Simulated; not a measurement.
# Electron bands of GaAs

GaAs (space group F4̄3m, No. 216), a = 5.654 Å. These bands were computed with PBE (a plane-wave cutoff of 420 eV and 8 × 8 × 8 k-points). Dots are the computed points. Zero is the top of the valence band.

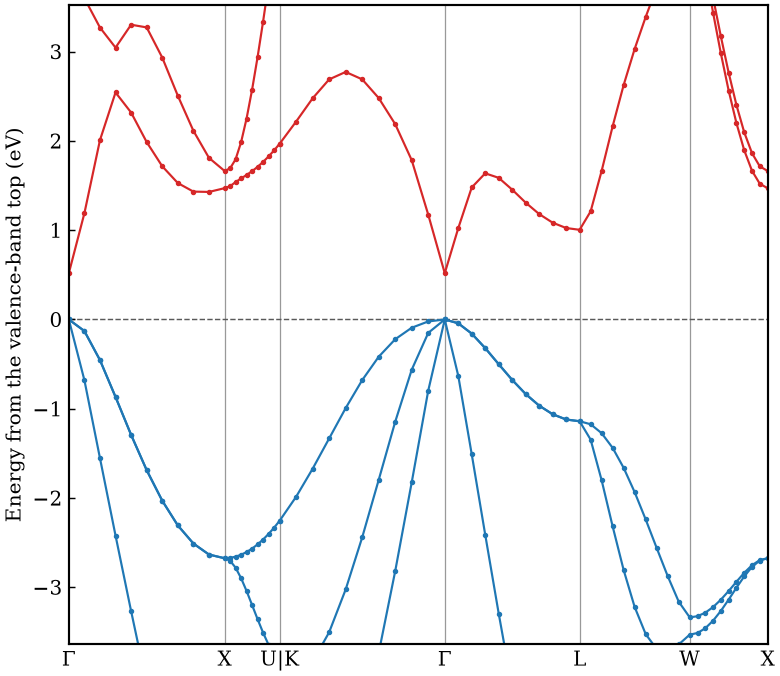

**Where on the path does the valence band peak?** At Γ.

**Where does the lowest empty state lie?** At Γ.

**Is the gap on this path direct, and how large is it?** Direct, 0.52 eV.

PBE as a rule gives too small a gap, so the measured one is probably larger. Spin–orbit coupling isn't included.

Run time: 2.7 s on 1 × NVIDIA H100 80GB HBM3 (shared by up to 6 runs) with 3 threads of AMD EPYC 7R13 (Zen 3), shared host (SCF and bands, PBE, GaAs, 2 atoms, k-mesh 8×8×8, cutoff 420 eV).
